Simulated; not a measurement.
## CH5BO2S: molecular dynamics (part 1 of 2)

System: CH5BO2S, SMILES COB(O)S.
Method: UKS r2SCAN-d3bjatm/6-31G*.

The geometry comes from this level: PBE0-D4/def2-TZVP. Figures and captions count atoms from 1; the log counts them from 0 in places.

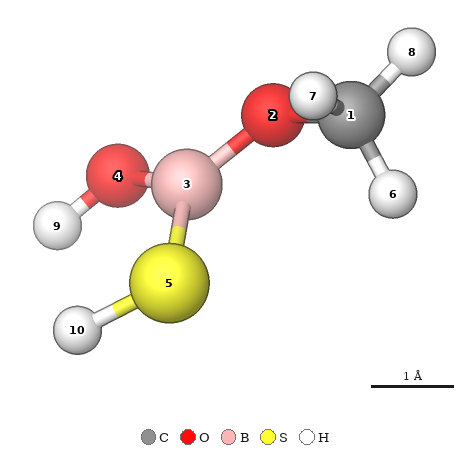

Figure 1. The input geometry (ball-and-stick view, seen at a tilt; atoms are numbered from 1 in the order of the input). Bond lengths as drawn: B–O 1.35 to 1.36 Å, B–S 1.84 Å, C–H 1.09 Å, C–O 1.41 Å, H–O 0.96 Å and H–S 1.34 Å.

Input:
```yaml
crystal:
  periodic: [false, false, false]
  atoms:
    - {symbol: C, position_ang: [-1.062196, -1.100277, -0.722861]}
    - {symbol: O, position_ang: [-0.448068, -0.767849, 0.501498]}
    - {symbol: B, position_ang: [0.406519, 0.270617, 0.629747]}
    - {symbol: O, position_ang: [0.925157, 0.476951, 1.869787]}
    - {symbol: S, position_ang: [0.794616, 1.301624, -0.846538]}
    - {symbol: H, position_ang: [-0.317905, -1.350058, -1.485392]}
    - {symbol: H, position_ang: [-1.684870, -0.278633, -1.090204]}
    - {symbol: H, position_ang: [-1.694276, -1.970762, -0.549303]}
    - {symbol: H, position_ang: [1.527516, 1.217544, 1.934058]}
    - {symbol: H, position_ang: [1.636707, 2.149741, -0.237890]}
basis:
  gaussian: {orbitals: "6-31G*"}
magnetization: {spin_polarized: true, initial_magnetization: 0}
hamiltonian: {xc: {name: r2SCAN}, dispersion: d3bjatm}
md: {timestep: 1 fs, n_steps: 50, ensemble: nvt_langevin, temperature: 1000, initial_velocities: maxwell_boltzmann, friction: 0.01, seed: 513}
```

Run as:
```bash
dft run in.yaml --threads 4 --pin off --events-out ev --progress --plain --max-ram 10444MiB
```

Log:
```
Functional definition: r2SCAN
  name "r2SCAN"
  cite "Furness, Kaplan, Ning, Perdew & Sun, J. Phys. Chem. Lett. 11, 8208 (2020) doi:10.1021/acs.jpclett.0c02405"
  cite "Furness, Kaplan, Ning, Perdew & Sun, J. Phys. Chem. Lett. 11, 9248 (2020) doi:10.1021/acs.jpclett.0c03077"
  parent r2scan
  parameter k0 = 0.174
  parameter k1 = 0.065
  parameter a1 = 4.9479
  exchange = r2scan_x(k0 = k0, k1 = k1, a1 = a1)
  correlation = r2scan_c
1016 factors; their error is unknown
mean field evaluation 1: about -16716.1200 eV, gradient 4.3e1 eV
mean field evaluation 2: about -16704.6327 eV, gradient 7.0e1 eV
mean field evaluation 4: about -16722.7796 eV, gradient 2.4e0 eV
mean field evaluation 8: about -16722.7443 eV, gradient 2.0e-1 eV
mean field evaluation 16: about -16722.7444 eV, gradient 4.1e-5 eV
mean field -16722.74441523 eV, -614.5495221765 hartree, gradient 4.1e-5 eV, S^2 0.000000; 0 other end points of the search recorded, 0 dependent functions left out
the calculation of the forces begins
reference -16722.74442292 eV, -614.5495224590 hartree; 24, 24 occupied and 65, 65 virtual orbitals, 1016 factors
md step     0: t =     0.00 fs  T =   900.0 K  F+E_penalty+E_count = -16722.79869043 eV  E_kin = 1.163340 eV  (31 SCF iters)
these checks for a lower state are left out or cut short: starts, cluster_reference, orbital_swaps, neighbouring_geometries, increment
1016 factors; their error is unknown
mean field -16722.69412727 eV, -614.5476741280 hartree, gradient 7.8e-6 eV, S^2 0.000000; 0 other end points of the search recorded, 0 dependent functions left out
the calculation of the forces begins
reference -16722.69413494 eV, -614.5476744097 hartree; 24, 24 occupied and 65, 65 virtual orbitals, 1016 factors
md step     1: t =     1.00 fs  T =   870.3 K  F+E_penalty+E_count = -16722.74838202 eV  E_kin = 1.124935 eV  (33 SCF iters, 3 dispersion substeps)
[... from here on the SCF iterations and repeated set-up lines of each step are left out, up to the last step ...]
md step     2: t =     2.00 fs  T =   835.2 K  F+E_penalty+E_count = -16722.61872222 eV  E_kin = 1.079565 eV  (33 SCF iters, 3 dispersion substeps)
md step     3: t =     3.00 fs  T =   719.9 K  F+E_penalty+E_count = -16722.47602804 eV  E_kin = 0.930581 eV  (32 SCF iters, 3 dispersion substeps)
md step     4: t =     4.00 fs  T =   634.0 K  F+E_penalty+E_count = -16722.36017749 eV  E_kin = 0.819542 eV  (33 SCF iters, 3 dispersion substeps)
md step     5: t =     5.00 fs  T =   669.8 K  F+E_penalty+E_count = -16722.30996355 eV  E_kin = 0.865788 eV  (33 SCF iters, 3 dispersion substeps)
md step     6: t =     6.00 fs  T =   737.0 K  F+E_penalty+E_count = -16722.33539323 eV  E_kin = 0.952584 eV  (33 SCF iters, 3 dispersion substeps)
md step     7: t =     7.00 fs  T =   791.6 K  F+E_penalty+E_count = -16722.36397913 eV  E_kin = 1.023177 eV  (33 SCF iters, 3 dispersion substeps)
md step     8: t =     8.00 fs  T =   773.0 K  F+E_penalty+E_count = -16722.33342473 eV  E_kin = 0.999177 eV  (32 SCF iters, 3 dispersion substeps)
md step     9: t =     9.00 fs  T =   707.2 K  F+E_penalty+E_count = -16722.26238134 eV  E_kin = 0.914162 eV  (33 SCF iters, 3 dispersion substeps)
md step    10: t =    10.00 fs  T =   643.5 K  F+E_penalty+E_count = -16722.20662717 eV  E_kin = 0.831777 eV  (33 SCF iters, 3 dispersion substeps)
md step    11: t =    11.00 fs  T =   637.6 K  F+E_penalty+E_count = -16722.23123125 eV  E_kin = 0.824138 eV  (33 SCF iters, 3 dispersion substeps)
md step    12: t =    12.00 fs  T =   629.4 K  F+E_penalty+E_count = -16722.31200282 eV  E_kin = 0.813501 eV  (33 SCF iters, 3 dispersion substeps)
md step    13: t =    13.00 fs  T =   636.3 K  F+E_penalty+E_count = -16722.34829827 eV  E_kin = 0.822528 eV  (32 SCF iters, 3 dispersion substeps)
md step    14: t =    14.00 fs  T =   667.6 K  F+E_penalty+E_count = -16722.33770297 eV  E_kin = 0.862900 eV  (33 SCF iters, 3 dispersion substeps)
md step    15: t =    15.00 fs  T =   580.4 K  F+E_penalty+E_count = -16722.29115841 eV  E_kin = 0.750226 eV  (33 SCF iters, 3 dispersion substeps)
md step    16: t =    16.00 fs  T =   604.3 K  F+E_penalty+E_count = -16722.24252160 eV  E_kin = 0.781060 eV  (33 SCF iters, 3 dispersion substeps)
md step    17: t =    17.00 fs  T =   597.5 K  F+E_penalty+E_count = -16722.20535733 eV  E_kin = 0.772317 eV  (33 SCF iters, 3 dispersion substeps)
md step    18: t =    18.00 fs  T =   593.3 K  F+E_penalty+E_count = -16722.21316235 eV  E_kin = 0.766953 eV  (34 SCF iters, 3 dispersion substeps)
md step    19: t =    19.00 fs  T =   670.6 K  F+E_penalty+E_count = -16722.27829324 eV  E_kin = 0.866816 eV  (33 SCF iters, 3 dispersion substeps)
md step    20: t =    20.00 fs  T =   801.5 K  F+E_penalty+E_count = -16722.32430716 eV  E_kin = 1.035966 eV  (33 SCF iters, 3 dispersion substeps)
md step    21: t =    21.00 fs  T =   742.0 K  F+E_penalty+E_count = -16722.22975320 eV  E_kin = 0.959166 eV  (33 SCF iters, 3 dispersion substeps)
md step    22: t =    22.00 fs  T =   545.3 K  F+E_penalty+E_count = -16721.99906210 eV  E_kin = 0.704856 eV  (32 SCF iters, 3 dispersion substeps)
md step    23: t =    23.00 fs  T =   470.9 K  F+E_penalty+E_count = -16721.81193968 eV  E_kin = 0.608670 eV  (34 SCF iters, 3 dispersion substeps)
md step    24: t =    24.00 fs  T =   503.7 K  F+E_penalty+E_count = -16721.81279670 eV  E_kin = 0.651118 eV  (33 SCF iters, 3 dispersion substeps)
md step    25: t =    25.00 fs  T =   547.4 K  F+E_penalty+E_count = -16721.91300175 eV  E_kin = 0.707605 eV  (33 SCF iters, 3 dispersion substeps)
md step    26: t =    26.00 fs  T =   528.0 K  F+E_penalty+E_count = -16721.93402717 eV  E_kin = 0.682527 eV  (34 SCF iters, 3 dispersion substeps)
md step    27: t =    27.00 fs  T =   519.0 K  F+E_penalty+E_count = -16721.88071336 eV  E_kin = 0.670852 eV  (33 SCF iters, 3 dispersion substeps)
md step    28: t =    28.00 fs  T =   576.0 K  F+E_penalty+E_count = -16721.84913768 eV  E_kin = 0.744551 eV  (33 SCF iters, 3 dispersion substeps)
md step    29: t =    29.00 fs  T =   647.0 K  F+E_penalty+E_count = -16721.89655755 eV  E_kin = 0.836337 eV  (33 SCF iters, 3 dispersion substeps)
md step    30: t =    30.00 fs  T =   751.7 K  F+E_penalty+E_count = -16721.97358434 eV  E_kin = 0.971622 eV  (34 SCF iters, 3 dispersion substeps)
md step    31: t =    31.00 fs  T =   784.9 K  F+E_penalty+E_count = -16722.01937354 eV  E_kin = 1.014555 eV  (33 SCF iters, 3 dispersion substeps)
md step    32: t =    32.00 fs  T =   810.1 K  F+E_penalty+E_count = -16722.08523917 eV  E_kin = 1.047128 eV  (33 SCF iters, 3 dispersion substeps)
md step    33: t =    33.00 fs  T =   774.4 K  F+E_penalty+E_count = -16722.19761667 eV  E_kin = 1.000979 eV  (34 SCF iters, 3 dispersion substeps)
md step    34: t =    34.00 fs  T =   851.5 K  F+E_penalty+E_count = -16722.25594519 eV  E_kin = 1.100588 eV  (34 SCF iters, 3 dispersion substeps)
md step    35: t =    35.00 fs  T =   774.1 K  F+E_penalty+E_count = -16722.17840388 eV  E_kin = 1.000613 eV  (34 SCF iters, 3 dispersion substeps)
md step    36: t =    36.00 fs  T =   698.5 K  F+E_penalty+E_count = -16722.06710571 eV  E_kin = 0.902876 eV  (32 SCF iters, 3 dispersion substeps)
md step    37: t =    37.00 fs  T =   662.0 K  F+E_penalty+E_count = -16722.06445767 eV  E_kin = 0.855663 eV  (33 SCF iters, 3 dispersion substeps)
md step    38: t =    38.00 fs  T =   776.9 K  F+E_penalty+E_count = -16722.11656240 eV  E_kin = 1.004222 eV  (32 SCF iters, 3 dispersion substeps)
md step    39: t =    39.00 fs  T =   801.5 K  F+E_penalty+E_count = -16722.10617015 eV  E_kin = 1.036057 eV  (32 SCF iters, 3 dispersion substeps)
md step    40: t =    40.00 fs  T =   736.8 K  F+E_penalty+E_count = -16721.99057898 eV  E_kin = 0.952333 eV  (33 SCF iters, 3 dispersion substeps)
md step    41: t =    41.00 fs  T =   670.8 K  F+E_penalty+E_count = -16721.81724170 eV  E_kin = 0.867101 eV  (32 SCF iters, 3 dispersion substeps)
md step    42: t =    42.00 fs  T =   650.3 K  F+E_penalty+E_count = -16721.67381480 eV  E_kin = 0.840562 eV  (33 SCF iters, 3 dispersion substeps)
md step    43: t =    43.00 fs  T =   622.9 K  F+E_penalty+E_count = -16721.61057916 eV  E_kin = 0.805135 eV  (33 SCF iters, 3 dispersion substeps)
md step    44: t =    44.00 fs  T =   668.8 K  F+E_penalty+E_count = -16721.60593733 eV  E_kin = 0.864468 eV  (33 SCF iters, 3 dispersion substeps)
md step    45: t =    45.00 fs  T =   642.7 K  F+E_penalty+E_count = -16721.63325730 eV  E_kin = 0.830697 eV  (33 SCF iters, 3 dispersion substeps)
md step    46: t =    46.00 fs  T =   648.1 K  F+E_penalty+E_count = -16721.65869805 eV  E_kin = 0.837790 eV  (33 SCF iters, 3 dispersion substeps)
md step    47: t =    47.00 fs  T =   634.1 K  F+E_penalty+E_count = -16721.63026871 eV  E_kin = 0.819677 eV  (34 SCF iters, 3 dispersion substeps)
md step    48: t =    48.00 fs  T =   654.2 K  F+E_penalty+E_count = -16721.56077841 eV  E_kin = 0.845670 eV  (32 SCF iters, 3 dispersion substeps)
md step    49: t =    49.00 fs  T =   677.5 K  F+E_penalty+E_count = -16721.53480958 eV  E_kin = 0.875675 eV  (33 SCF iters, 3 dispersion substeps)
these checks for a lower state are left out or cut short: starts, cluster_reference, orbital_swaps, neighbouring_geometries, increment
1016 factors; their error is unknown
mean field -16721.54212448 eV, -614.5053388061 hartree, gradient 2.1e-5 eV, S^2 0.000000; 0 other end points of the search recorded, 0 dependent functions left out
the calculation of the forces begins
reference -16721.54213215 eV, -614.5053390883 hartree; 24, 24 occupied and 65, 65 virtual orbitals, 1016 factors
1016 factors; their error is unknown
mean field evaluation 416: about -16721.5421 eV, gradient 2.3e-2 eV
mean field -16721.54212448 eV, -614.5053388061 hartree, gradient 2.1e-5 eV, S^2 0.000000; 1 other end points of the search recorded, 0 dependent functions left out
the calculation of the forces begins
reference -16721.54213215 eV, -614.5053390883 hartree; 24, 24 occupied and 65, 65 virtual orbitals, 1016 factors
md step    50: t =    50.00 fs  T =   754.6 K  F+E_penalty+E_count = -16721.59806181 eV  E_kin = 0.975410 eV  (33 SCF iters, 3 dispersion substeps)
```

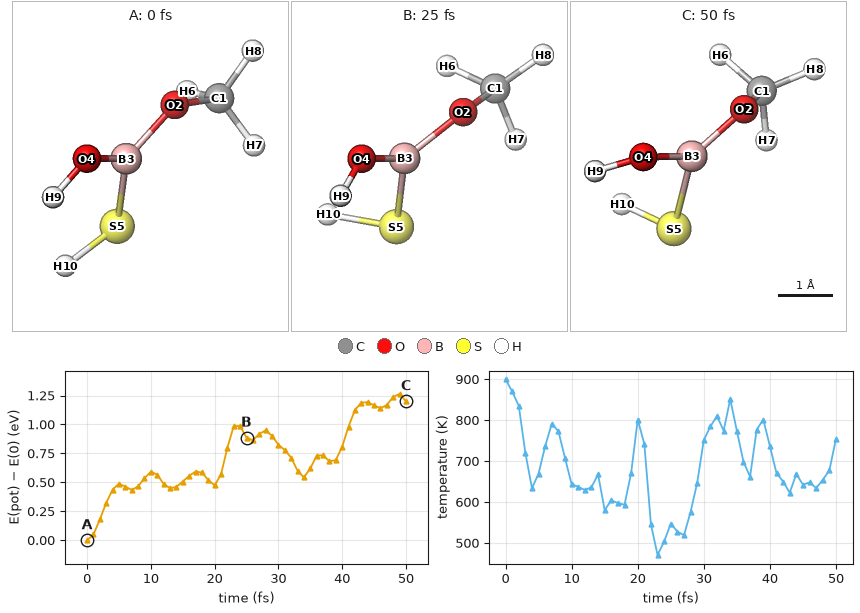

Figure 2. Frames of the molecular dynamics (ball-and-stick, seen at a tilt) above the curves, on which the letters mark them. The trajectory kept here has 51 frames over 50 fs. The temperature starts at 900 K, ranges from 471 to 900 K and averages 687 K over the second half. The potential energy ends 1.201 eV above its first value. After an unweighted best fit of the last frame on the first, the root-mean-square displacement is 0.58 Å, and H10 has moved furthest (1.00 Å).

```
Total energy: -16721.59806949 eV, -614.5073947476 hartree
Atom 0 at    -0.496255    -1.351319    -0.703719 Å, force    -0.395742    -0.245258    -1.613548 eV/Å
Atom 1 at    -0.567889    -0.794159     0.562777 Å, force    -1.339787    -0.496316     0.648291 eV/Å
Atom 2 at     0.261425     0.213108     0.610577 Å, force     2.872814     2.610625     1.473189 eV/Å
Atom 3 at     0.853983     0.510659     1.807750 Å, force    -0.217897    -0.796891     0.475810 eV/Å
Atom 4 at     0.756152     1.408230    -0.809389 Å, force    -2.757911     1.177727     0.475170 eV/Å
Atom 5 at     0.423128    -1.928039    -0.758718 Å, force     0.088163    -0.348861    -0.540695 eV/Å
Atom 6 at    -0.548020    -0.545699    -1.429887 Å, force     0.543671    -0.102706    -0.563623 eV/Å
Atom 7 at    -1.361857    -1.916389    -0.939954 Å, force    -0.934892    -1.259777     0.304052 eV/Å
Atom 8 at     1.740393     0.882228     1.746974 Å, force    -0.222661     0.583107    -0.194631 eV/Å
Atom 9 at     1.915718     1.032874    -1.159219 Å, force     2.364242    -1.121652    -0.464014 eV/Å
Dipole moment:     0.392442    -0.291681    -0.222363 e Å
```

Trajectory as extended XYZ (Å, eV, eV/Å), 20 of the 51 frames kept, from step=0 to step=50:
```
10
Properties=species:S:1:pos:R:3:forces:R:3 step=0 time_fs=0.0 energy=-16722.79869 temperature=900.0
C    -1.0622   -1.1003   -0.7229   -0.0762  -0.0280  -0.1850
O    -0.4481   -0.7678    0.5015   -0.0197  -0.1385   0.3078
B     0.4065    0.2706    0.6297    0.0049   0.0171  -0.0316
O     0.9252    0.4770    1.8698   -0.1571  -0.2927   0.2563
S     0.7946    1.3016   -0.8465   -0.0446   0.0427  -0.2711
H    -0.3179   -1.3501   -1.4854    0.0931  -0.0276  -0.1023
H    -1.6849   -0.2786   -1.0902   -0.0771   0.1055  -0.0542
H    -1.6943   -1.9708   -0.5493   -0.0766  -0.1112   0.0368
H     1.5275    1.2175    1.9341    0.2323   0.2984  -0.0094
H     1.6367    2.1497   -0.2379    0.1210   0.1344   0.0527
10
Properties=species:S:1:pos:R:3:forces:R:3 step=3 time_fs=3.0 energy=-16722.47603 temperature=719.9
C    -1.0399   -1.1319   -0.7346    1.3035  -0.9127  -0.2961
O    -0.4409   -0.7480    0.4924   -0.7108  -0.5792   0.1553
B     0.3938    0.2770    0.6392    0.4760   0.2035   0.2701
O     0.9297    0.4656    1.8919    0.2530   1.1825  -0.7045
S     0.7801    1.3078   -0.8468    1.5866   1.4519   0.7729
H    -0.1860   -1.4493   -1.4566   -1.6626   0.2874   0.8419
H    -1.6422   -0.3315   -1.1607    0.0036   0.3033  -0.2144
H    -1.7161   -1.9559   -0.4494    0.3371   0.0070  -0.5645
H     1.3589    1.3472    1.8196   -0.0459  -0.6700   0.6385
H     1.8074    2.1601   -0.2505   -1.5405  -1.2737  -0.8993
10
Properties=species:S:1:pos:R:3:forces:R:3 step=5 time_fs=5.0 energy=-16722.30996 temperature=669.8
C    -1.0189   -1.1577   -0.7418    1.3548   0.0023  -0.1612
O    -0.4418   -0.7375    0.4836   -0.9155  -0.7209   0.2810
B     0.3831    0.2815    0.6496    0.6906   0.1385   0.1161
O     0.9328    0.4585    1.9012    0.4270   2.5946  -1.1304
S     0.7722    1.3123   -0.8433    1.7524   1.4687   0.8112
H    -0.1626   -1.5210   -1.3984   -1.3513   0.3127   0.3215
H    -1.6324   -0.3740   -1.2049    0.3231   0.1362  -0.1746
H    -1.6843   -1.9373   -0.4309   -0.3878  -0.9018  -0.3105
H     1.2540    1.4138    1.7652   -0.1709  -1.7620   1.1253
H     1.8671    2.1186   -0.2803   -1.7224  -1.2684  -0.8784
```

Cost: the run behind this (10 atoms in its input) took 44 s (wall time) on 4 threads of AMD EPYC 9R45. The host was shared with other jobs. The program was a development build.
